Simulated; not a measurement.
# How the lattice of NaI takes up heat

NaI, cubic, space group Fm3̄m (No. 225); a = 6.262 Å. The phonons behind the curve were computed with LDA by linear response on a 4 × 4 × 4 mesh of wavevectors (a plane-wave cutoff of 1197 eV and 8 × 8 × 8 k-points).

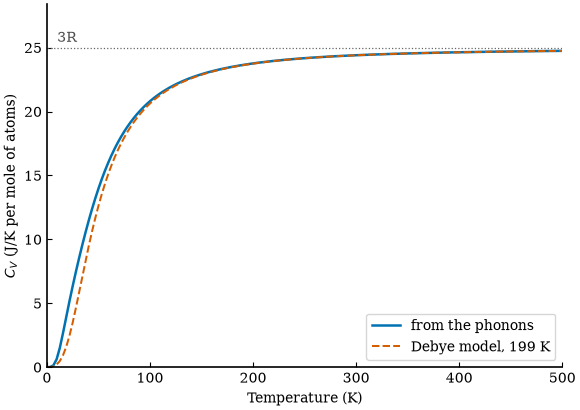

At 300 K the heat capacity is 24.4 J/K per mole of atoms, 98 % of the classical 3R = 24.9. Half of 3R is reached at 44 K and 90 % at 134 K. The highest phonon frequency is 180 cm⁻¹, which corresponds to 260 K: far below that temperature the stiffest modes are hardly excited. The dashed line is a Debye model with 199 K, taken from the second moment of the spectrum. It departs most near 25 K, where it is 2.9 J/K lower than the sum over the computed modes. The calculation is harmonic and at constant volume, so a measured heat capacity at constant pressure lies somewhat higher at high temperature.

Cost of the run (DFPT phonons, LDA, NaI, 2 atoms, k-mesh 8×8×8, cutoff 1197.3 eV, q-mesh 4×4×4): 6 min of wall time on 4 threads of Intel Xeon at 2.70GHz, shared host.
